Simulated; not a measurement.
# MgCdTe₂: electron bands

MgCdTe₂ in the trigonal space group R3m, with a = 4.576 Å and c = 22.338 Å. These bands were taken from a PBEsol calculation by the program (a plane-wave cutoff of 420 eV and 9 × 9 × 9 k-points). Dots are the computed points. Zero is the top of the valence band.

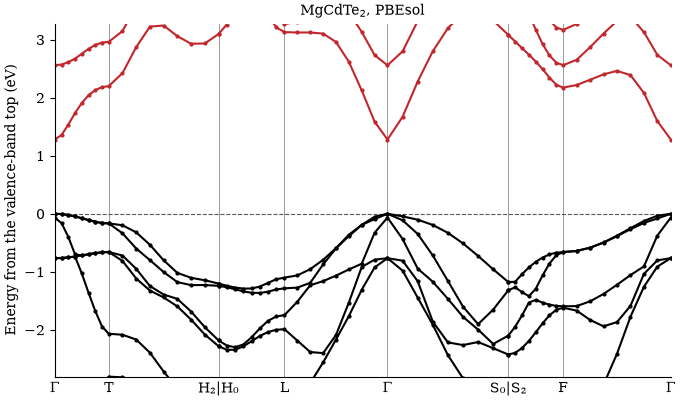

Both band edges lie at Γ on this path. The smallest gap on the path, 1.28 eV, is a vertical one to within 0.01 eV. PBEsol as a rule gives too small a gap, so the measured one is probably larger. No spin–orbit coupling is included, which for Te changes the bands noticeably. The structure is taken as given: this run doesn't tell whether it is the form that the compound takes at room conditions.

| point | highest filled (eV) | lowest empty (eV) | difference (eV) |
| --- | --- | --- | --- |
| Γ | 0.00 | 1.28 | 1.28 |
| T | −0.17 | 2.20 | 2.37 |
| H₂ | −1.20 | 3.10 | 4.30 |
| H₀ | −1.20 | 3.10 | 4.30 |
| L | −1.10 | 3.13 | 4.23 |
| S₀ | −1.18 | 3.08 | 4.26 |
| S₂ | −1.18 | 3.08 | 4.26 |
| F | −0.66 | 2.17 | 2.83 |

Wall times of the underlying runs (PBEsol, MgCdTe2, 4 atoms, k-mesh 9×9×9, cutoff 420 eV), all on 2 threads of Intel Xeon 6975P-C (Granite Rapids), shared host:

| run | dense mesh | wall time |
| --- | --- | --- |
| cell relaxation | – | 37 s |
| SCF, dense-mesh levels and bands, from a saved state | 18×18×18 | 59 s |
